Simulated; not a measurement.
# FeB4: from the listed structure to its properties, part 3 of 4

Aim: for FeB4, relax cell and atoms, compute bands, density of states and charges and compare with the cell as listed.

DFT PBE, scalar-relativistic, plane waves, PAW.

## (4) Bands, states and charges

input.yaml

```yaml
crystal:
  lattice:
    - [4.5187340086, 0.0, 0.0]
    - [0.0, 5.2789548122, 0.0]
    - [0.0, 0.0, 3.0055319451]
  atoms:
    - { symbol: Fe, position: [0.0, 0.0, 0.0] }
    - { symbol: Fe, position: [0.5, 0.5, 0.5] }
    - { symbol: B, position: [0.2490645747, 0.3128547334, 0.0] }
    - { symbol: B, position: [0.7509354253, 0.6871452666, 0.0] }
    - { symbol: B, position: [0.7490645747, 0.1871452666, 0.5] }
    - { symbol: B, position: [0.2509354253, 0.8128547334, 0.5] }
    - { symbol: B, position: [0.3389137802, 0.1269040951, 0.5] }
    - { symbol: B, position: [0.6610862198, 0.8730959049, 0.5] }
    - { symbol: B, position: [0.8389137802, 0.3730959049, 0.0] }
    - { symbol: B, position: [0.1610862198, 0.6269040951, 0.0] }
basis:
  ecutwfc: 420
kpoints:
  mp_grid: { grid: [8, 8, 12] }
  band_path:
    path:
      - [[0.0, 0.0, 0.0], [0.5, 0.0, 0.0], [0.5, 0.5, 0.0], [0.0, 0.5, 0.0], [0.0, 0.0, 0.0], [0.0, 0.0, 0.5], [0.5, 0.0, 0.5], [0.5, 0.5, 0.5], [0.0, 0.5, 0.5], [0.0, 0.0, 0.5]]
      - [[0.5, 0.0, 0.0], [0.5, 0.0, 0.5]]
      - [[0.0, 0.5, 0.0], [0.0, 0.5, 0.5]]
      - [[0.5, 0.5, 0.0], [0.5, 0.5, 0.5]]
    npoints: 14
hamiltonian:
  xc: pbe
scf:
  occupations: { method: gaussian, width: 0.1 }
  n_extra_bands: 25
output:
  forces: true
  stress: true
  eigenvalues: true
  populations: true
  dos: { projected: true, de: 0.02, nscf_kmesh: { grid: [12, 12, 18] } }
  bader: true
  write_density: true
  write_potential: true
  elf: true
  volumetric_format: npy
```

Launch:

```
dft run input.yaml --threads 2 --pin off --max-ram 5120MiB --backend cpu --events-out ev --progress --plain --runs-dir out
```

Standard output:

```text
Warning: RAYON_NUM_THREADS=2 ignored (pool sized by the plan → 2); use --threads N
scf.n_extra_bands = 25 over 28 filled bands (N_el = 56.0): the run solves 53 bands
Engine: dft, aarch64-unknown-linux-gnu
Pseudopotentials: kind: paw
Pseudopotential: Fe, paw, valence charge 16, recommended cutoff 420 eV (normal), Fe.paw
Pseudopotential: B, paw, valence charge 3, recommended cutoff 420 eV (normal), B.paw
Functional definition: PBE
  parameter kappa = 0.804
  parameter beta = 0.06672455060314922
  exchange = pbe_x(kappa = kappa, mu = beta*pi^2/3)
  correlation = pbe_c(beta = beta)
Crystal: 10 atoms, lattice volume = 71.695 Å³
Basis set: ecut = 420 eV, 1393 PW (Γ), exchange–correlation on 64×72×48 points (8 copies of the dense FFT grid, shifted against one another)
Bands: 53, of which v1, the nominal top of the filled ones, is band 28 counted from 1 (27 counted from 0)
Symmetry: 8 space group operations
Space group: Pnnm (ITA 58), of the structure as read, at distance tolerance 4.2e-5 Å
k-points: 175 of 768
Non-local potential: Fe, projectors of the file, l = 0: 3, l = 1: 2, l = 2: 3, l = 3: 1
Non-local potential: B, projectors of the file, l = 0: 2, l = 1: 2, l = 2: 1
PAW form: soft (Blöchl's): semilocal exchange-correlation on the pseudo side does not see the compensation charge
PAW one-centre angular grid: Fe, 590 points (default); XC on 64 Gauss nodes
PAW one-centre angular grid: B, 110 points (default); XC on 64 Gauss nodes
Initial density: superposition of atomic densities (neutral atoms: chi_scale 0, normalization atom), corrected by the library's trained network
Initial wavefunctions: pseudopotential atomic-orbital guess
Functional: x = pbe(κ = 0.804, μ = 0.2195149727645171), c = pbe(β = 0.06672455060314922)
SCF iter   1: F=—  HF=-10210.106417 eV  |F-HF|=—  |Δ(HF+E_count)|=         —  Δρ=2.57e-2  dr2=3.05e-1  ethr=1.77e-3  ⟨swp⟩=5.4  Hψ=37156  notcnv=0  defer=574
preconditioner: auto → Kerker (q_TF=auto, 2.618 Å⁻¹)  [metal: Δε(μ)=0.003 eV  Ē_g=14.199 eV  σ=0.100 eV  W_gap=0.02  n_scr=20 (ndim 8)  ℏωp=27.7 eV  f_vac=0.000  D(μ)=3.70/eV (n_scr^D=38)]
SCF iter   2: F=—  HF=-10210.059728 eV  |F-HF|=—  |Δ(HF+E_count)|=   4.67e-2  Δρ=1.15e-2  dr2=8.04e-2  ethr=5.45e-4  ⟨swp⟩=2.0  Hψ=11556  notcnv=0  defer=1763
SCF iter   3: F=—  HF=-10210.044774 eV  |F-HF|=—  |Δ(HF+E_count)|=   1.50e-2  Δρ=2.02e-3  dr2=4.42e-3  ethr=1.43e-4  ⟨swp⟩=1.4  Hψ=6447  notcnv=0  defer=1763
SCF iter   4: F=—  HF=-10210.043990 eV  |F-HF|=—  |Δ(HF+E_count)|=   7.84e-4  Δρ=4.06e-4  dr2=8.16e-5  ethr=7.90e-6  ⟨swp⟩=2.4  Hψ=9036  notcnv=0  defer=1763
SCF iter   5: F=—  HF=-10210.043972 eV  |F-HF|=—  |Δ(HF+E_count)|=   1.79e-5  Δρ=1.09e-4  dr2=7.51e-6  ethr=1.46e-7  ⟨swp⟩=2.2  Hψ=9404  notcnv=0  defer=1763
SCF iter   6: F=—  HF=-10210.043971 eV  |F-HF|=—  |Δ(HF+E_count)|=   1.05e-6  Δρ=3.38e-5  dr2=6.55e-7  ethr=1.34e-8  ⟨swp⟩=2.7  Hψ=9911  notcnv=0  defer=1763
SCF iter   7: F=-10210.043971 eV  HF=-10210.043971 eV  |F-HF|=4.69e-8  |Δ(HF+E_count)|=   2.23e-8  Δρ=1.35e-5  dr2=7.84e-8  ethr=1.79e-10  ⟨swp⟩=13.4  Hψ=62381  notcnv=0
SCF 1 converged in 7 iterations: F = -10210.043971 eV  dr2 = 7.84e-8
NSCF: frozen V_eff on 172 k-points
NSCF: frozen V_eff on 490 k-points
SCF converged after 7 iterations
Free energy (F): -10210.043971 eV
Harris-Foulkes:  -10210.043971 eV  (|F-HF|=4.69e-8)
Internal energy: -10210.025444 eV  (E = F + TS)
E sigma→0 (E₀):  -10210.034707 eV
Entropy (-TS):   -0.018527 eV (-1.853 meV/atom)
Fermi energy:    14.734628 eV
--- Per-component energies (eV) ---
  E_band       = -410.969240
  E_kinetic    = 1111.854567
  E_local      = -5814.851100  (includes V_loc(G=0)·N_el)
  E_nonlocal   = 511.551243
  E_hartree    = 2502.883846
  E_xc         = -500.935632
  E_vxc        = -619.892275  (∫ρ·V_xc dr)
  E_paw        = -3353.099656  (= ΣΔE_a)
  E_vpaw       = -605.383829  (= ΣTr[D̂ρ^β])
  E_aug_tail   = 0.001691  (compensation charges beyond the density's cutoff)
  E_ewald      = -4667.430403
  E_smearing   = -0.018527  (= −TS)
  E_closure    = 0.000000  (closes the sum)
  Σ components = -10210.043971   (vs F -10210.043971, Δ=0.00e0)
--- Forces (eV/Å), atoms counted from 1 ---
  atom   1  Fe     0.00000000     0.00000000     0.00000000
  atom   2  Fe     0.00000000     0.00000000     0.00000000
  atom   3  B     -0.00004854     0.00029331     0.00000000
  atom   4  B      0.00004854    -0.00029331     0.00000000
  atom   5  B     -0.00004854    -0.00029331     0.00000000
  atom   6  B      0.00004854     0.00029331     0.00000000
  atom   7  B     -0.00130770    -0.00288268     0.00000000
  atom   8  B      0.00130770     0.00288268     0.00000000
  atom   9  B     -0.00130770     0.00288268     0.00000000
  atom  10  B      0.00130770    -0.00288268     0.00000000
  max |Σ_I F_I| component: 0.00e0 eV/Å
--- Stress (GPa, compression-positive) ---
       -0.049038       0.000000       0.000000
        0.000000      -0.035837       0.000000
        0.000000       0.000000      -0.014442
  P = ⅓ Tr σ = -0.0331 GPa (-0.331 kbar)
--- Band table (eV; the first three rows and the last of 175) ---
  k-point 0: bands = ["-73.0115", "-73.0112", "-39.3894", "-39.3852", "-39.1429", "-39.1404", "-38.8173", "-38.8156", "-0.9988", "2.7444", "3.1803", "4.8554", "5.5838", "6.5914", "8.1915", "8.6762", "9.0790", "9.6480", "10.2758", "10.4763", "10.5202", "11.3332", "11.5604", "12.3994", "12.6522", "12.8182", "13.5198", "14.8881", "15.6980", "15.9680", "16.9769", "17.4496", "17.9029", "18.0001", "18.0465", "19.9313", "20.2029", "20.9739", "21.6145", "22.4472", "23.8055", "23.8727", "24.0993", "25.4395", "25.4582", "25.7211", "26.6550", "27.0202", "27.0713", "27.1181", "28.5464", "29.0395", "30.1125"]
  k-point 1: bands = ["-73.0113", "-73.0111", "-39.3891", "-39.3851", "-39.1426", "-39.1401", "-38.8200", "-38.8184", "-0.9047", "2.8145", "3.2553", "4.9042", "5.6949", "6.6511", "8.1267", "8.7290", "9.1165", "9.4981", "9.6335", "10.2377", "10.5137", "11.4584", "11.8068", "12.2552", "12.5137", "12.7364", "13.5629", "15.0290", "15.5240", "15.9529", "16.6086", "17.0812", "17.2657", "18.0437", "18.6249", "20.6380", "20.6512", "21.1315", "21.9594", "22.3659", "23.7493", "23.8527", "24.3674", "25.0397", "25.3219", "25.4622", "26.6228", "27.0407", "27.3507", "27.5670", "28.7008", "28.8554", "30.1695"]
  k-point 2: bands = ["-73.0108", "-73.0106", "-39.3882", "-39.3846", "-39.1417", "-39.1395", "-38.8275", "-38.8260", "-0.6244", "3.0103", "3.4798", "5.0488", "6.0216", "6.8206", "7.9431", "8.2541", "8.8798", "9.1988", "9.5257", "9.6012", "10.4795", "11.1358", "11.9166", "12.2224", "12.2710", "12.5085", "13.6655", "15.1432", "15.2164", "15.9040", "16.3231", "16.4244", "16.5842", "17.8919", "19.0593", "21.1996", "21.7906", "21.9918", "22.4843", "22.5905", "23.5089", "24.0499", "24.0981", "25.1735", "25.5661", "25.5820", "26.1683", "27.0488", "27.9093", "28.1600", "28.3601", "29.1840", "29.3140"]
  k-point 174: bands = ["-73.0088", "-73.0088", "-39.3836", "-39.3836", "-39.1375", "-39.1375", "-38.8576", "-38.8576", "3.0629", "3.0629", "4.9073", "4.9073", "5.3341", "5.3341", "5.4374", "5.4374", "9.4393", "9.4393", "10.0919", "10.0919", "10.9205", "10.9205", "11.2032", "11.2032", "12.3479", "12.3479", "13.9394", "13.9394", "14.3358", "14.3358", "17.3943", "17.3943", "17.8745", "17.8745", "19.7971", "19.7971", "20.1181", "20.1181", "21.0766", "21.0766", "21.4530", "21.4530", "25.9905", "25.9905", "27.5584", "27.5584", "28.8725", "28.8725", "29.1858", "29.1858", "31.0570", "31.0570", "32.0346"]
--- Löwdin populations: 10 sites ---
  site symbol       q [e]
     0     Fe     15.3564
     1     Fe     15.3564
     2      B      3.1525
     3      B      3.1525
     4      B      3.1525
     5      B      3.1525
     6      B      3.1168
     7      B      3.1168
     8      B      3.1168
     9      B      3.1168
  spilling = 0.003746 (of n_electrons = 56.000000)
--- Bader charges: 10 sites ---
  site symbol  charge [e]  shift [e]
     0     Fe      0.4676     0.0095
     1     Fe      0.4676     0.0095
     2      B     -0.1888     0.0035
     3      B     -0.1887     0.0035
     4      B     -0.1888     0.0035
     5      B     -0.1887     0.0035
     6      B     -0.0450     0.0013
     7      B     -0.0450     0.0013
     8      B     -0.0450     0.0013
     9      B     -0.0450     0.0013
  estimated error of the sums over rays = 7.8e-4 e
```

Wall time 2.4 min (2 threads of Arm Neoverse V1, shared host); peak memory 1.1 GiB.

Per atom:

| atom | Löwdin electrons | Bader charge (e) | Bader volume (Å³) |
| --- | --- | --- | --- |
| Fe1 | 15.36 | +0.47 | 8.2 |
| Fe2 | 15.36 | +0.47 | 8.2 |
| B3 | 3.15 | -0.19 | 7.0 |
| B4 | 3.15 | -0.19 | 7.0 |
| B5 | 3.15 | -0.19 | 7.0 |
| B6 | 3.15 | -0.19 | 7.0 |
| B7 | 3.12 | -0.04 | 6.8 |
| B8 | 3.12 | -0.04 | 6.8 |
| B9 | 3.12 | -0.04 | 6.8 |
| B10 | 3.12 | -0.04 | 6.8 |

The Löwdin counts miss 0.21 of the 56 electrons, which the atomic orbitals do not span, so they are no charges.

bands.tsv at the labelled points (eV, zero at the Fermi level; the bands nearest the Fermi level):

```
point  band 25  band 26  band 27  band 28  band 29  band 30  band 31  band 32
    Γ    -2.08    -1.92    -1.22     0.15     0.96     1.23     2.24     2.71
    X    -1.87    -1.87    -0.19    -0.19     0.34     0.34     1.87     1.87
    S    -2.04    -2.04    -1.61    -1.61     0.42     0.42     1.63     1.63
    Y    -1.80    -1.80    -0.57    -0.57     0.25     0.25     2.15     2.15
    Γ    -2.08    -1.92    -1.22     0.15     0.96     1.23     2.24     2.71
    Z    -2.17    -2.17    -0.77    -0.77     0.24     0.24     0.61     0.61
    U    -2.01    -2.01    -0.73    -0.73     0.72     0.72     0.93     0.93
    R    -2.39    -2.39    -0.80    -0.80    -0.40    -0.40     2.66     2.66
    T    -2.98    -2.98    -0.76    -0.76     0.35     0.35     1.27     1.27
    Z    -2.17    -2.17    -0.77    -0.77     0.24     0.24     0.61     0.61
    X    -1.87    -1.87    -0.19    -0.19     0.34     0.34     1.87     1.87
    U    -2.01    -2.01    -0.73    -0.73     0.72     0.72     0.93     0.93
    Y    -1.80    -1.80    -0.57    -0.57     0.25     0.25     2.15     2.15
    T    -2.98    -2.98    -0.76    -0.76     0.35     0.35     1.27     1.27
    S    -2.04    -2.04    -1.61    -1.61     0.42     0.42     1.63     1.63
    R    -2.39    -2.39    -0.80    -0.80    -0.40    -0.40     2.66     2.66
```

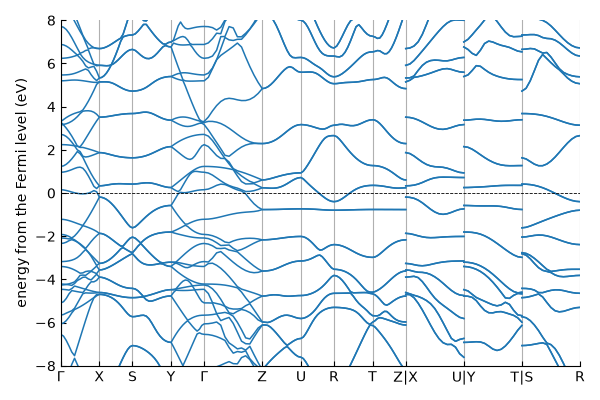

Bands along the path. Deeper bands lie below the window drawn.

States per cell in windows of 1 eV, from dos.tsv and pdos.tsv (zero at the Fermi level):

| from | to | total | Fe 3d | B 2s | B 2p |
| --- | --- | --- | --- | --- | --- |
| -8 | -7 | 2.36 | 0.42 | 0.39 | 1.50 |
| -7 | -6 | 2.87 | 0.62 | 0.32 | 1.87 |
| -6 | -5 | 4.41 | 1.23 | 0.26 | 2.86 |
| -5 | -4 | 5.77 | 1.93 | 0.18 | 3.60 |
| -4 | -3 | 4.18 | 2.29 | 0.09 | 1.76 |
| -3 | -2 | 4.45 | 3.39 | 0.07 | 0.93 |
| -2 | -1 | 1.70 | 1.24 | 0.02 | 0.41 |
| -1 | 0 | 3.10 | 2.27 | 0.06 | 0.73 |
| 0 | 1 | 4.13 | 2.07 | 0.21 | 1.80 |
| 1 | 2 | 3.46 | 1.55 | 0.28 | 1.58 |
| 2 | 3 | 1.99 | 0.64 | 0.20 | 1.11 |
| 3 | 4 | 2.50 | 0.59 | 0.23 | 1.60 |
| 4 | 5 | 0.81 | 0.09 | 0.19 | 0.47 |
| 5 | 6 | 2.92 | 0.19 | 1.06 | 1.37 |

Below -8 eV lie 27 or so more states.

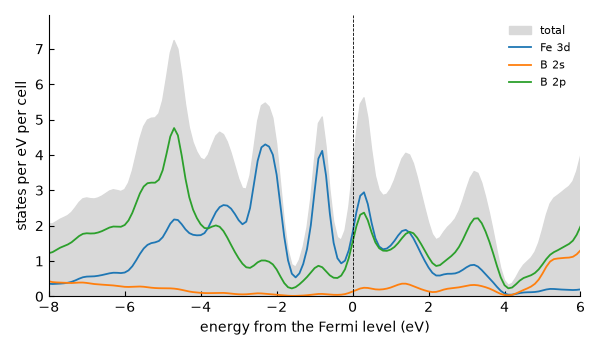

Total and projected density of states, smoothed over about 0.40 eV.

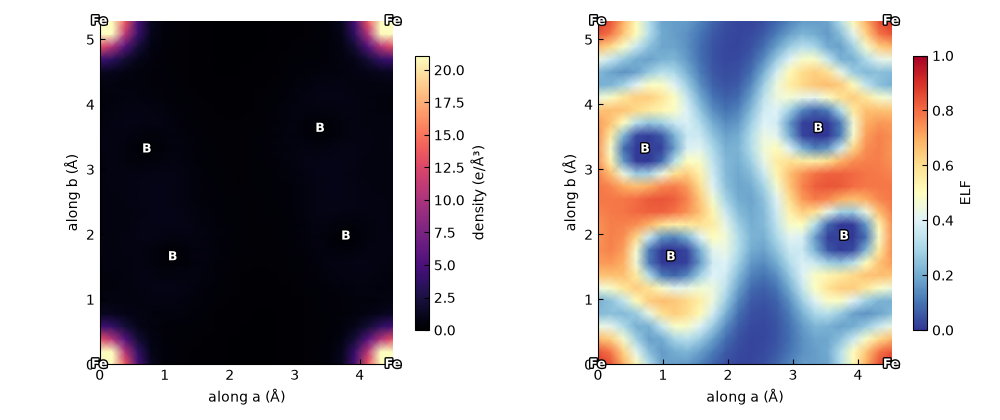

Density (left) and ELF (right) in a lattice plane of the grid's cell (edges 4.52 and 5.28 Å, at 0.000 of the third edge), which holds Fe and B. Only atoms in the plane are labelled; the density scale stops at 21.10 e/Å³. Both are smooth fields of the valence electrons: close to the nuclei they are not physical.

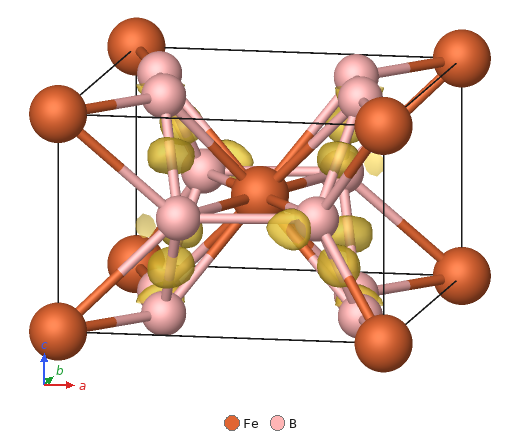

Surface of ELF = 0.81, drawn in one cell.

Outside the cores ELF peaks at 0.87 on the B–B line, 0.9 Å from B.

(Part 3 of 4 ends here.)
